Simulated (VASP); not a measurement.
# CoO seen along its three axes

CoO, trigonal, space group R3̄m (No. 166), with a = 2.993 Å and c = 7.308 Å. The picture shows the structure after relaxing cell and atoms with r²SCAN in VASP.

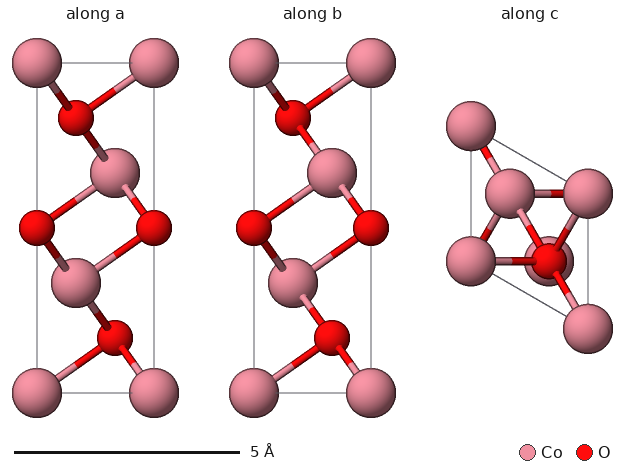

Down c the outline of the cell is a rhombus with angles of 60° and 120°, 2.99 Å on a side. The other two views show the cell's height c = 7.31 Å.

Atoms that lie behind one another merge in such a view: the 16 balls drawn show at 10 places down a, 10 places down b and 6 places down c.

Run time: 15 min on 8 MPI ranks of AMD EPYC 7R43 (Zen 3), shared host (VASP, cell relaxation, r2SCAN, spin-polarised, CoO, 4 atoms, k-mesh 14×14×14, cutoff 520 eV).
